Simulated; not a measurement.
# Neighbours in SrGaSnH, shell by shell

SrGaSnH, trigonal, space group P3m1 (No. 156); a = 4.373 Å and c = 4.934 Å. The picture shows the structure after relaxing cell and atoms with LDA.

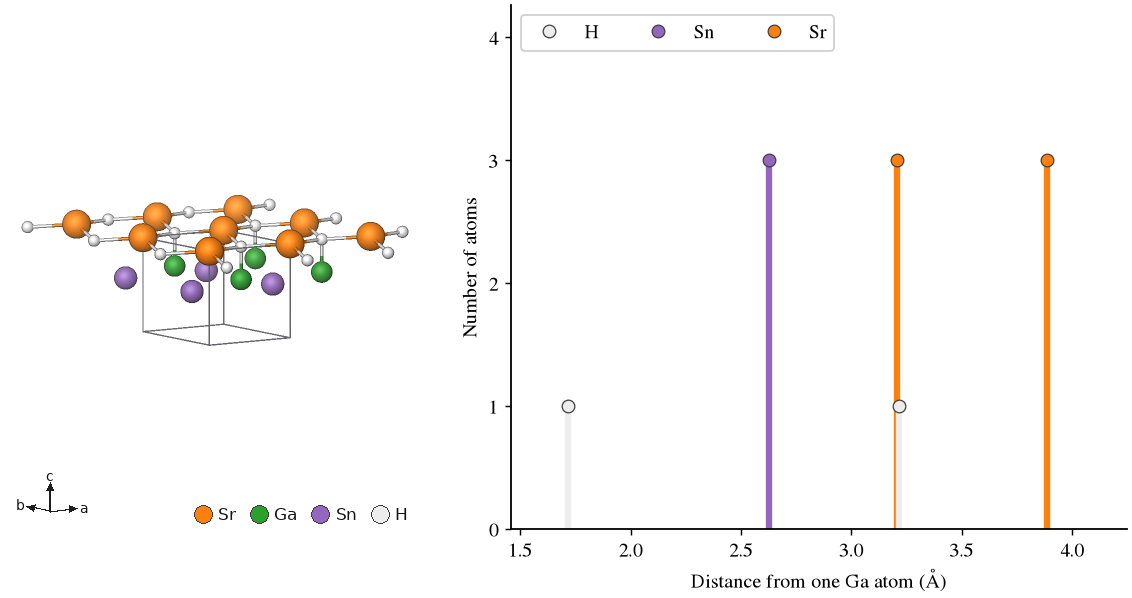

Counting outward from one Ga, the atoms come in shells: 1 H at 1.72 Å, 3 Sn at 2.63 Å, 3 Sr at 3.21 Å and 1 H at 3.22 Å. A pair distribution function has its peaks at these distances, each broadened by the atoms' motion.

| distance (Å) | element | atoms |
| --- | --- | --- |
| 1.717 | H | 1 |
| 2.630 | Sn | 3 |
| 3.206 | Sr | 3 |
| 3.217 | H | 1 |
| 3.889 | Sr | 3 |

Measured cost: 22 s on 4 threads of Arm Neoverse V2, shared host (cell relaxation, LDA, SrGaSnH, 4 atoms, k-mesh 9×9×8, cutoff 420 eV).
